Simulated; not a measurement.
# Band structure of VSe₂ by spin

A single layer of VSe₂ with a hexagonal cell, 3.1 Å from its lowest to its highest nuclei; a = 3.355 Å in the plane. A PBE calculation by the program (a plane-wave cutoff of 420 eV and 18 × 18 × 1 k-points). The cell of 3 atoms carries a moment of 0.64 μB. Zero is the Fermi level, the same for both spins.

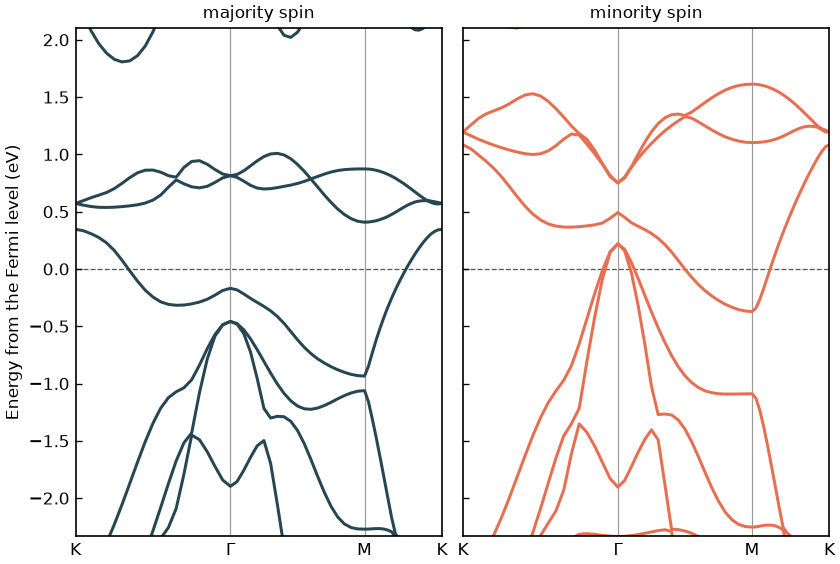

One majority band crosses the Fermi level. Three minority bands cross the Fermi level. The bands are those of this one magnetic state; whether another order of the moments lies lower isn't tested here. The run leaves out spin–orbit coupling, which splits some of these bands by up to a few tenths of an eV.

Measured cost: 7.1 s on 8 threads of Arm Neoverse V1, shared host (SCF, bands and DOS, PBE, spin-polarised, VSe2, 3 atoms, k-mesh 18×18×1, cutoff 420 eV).
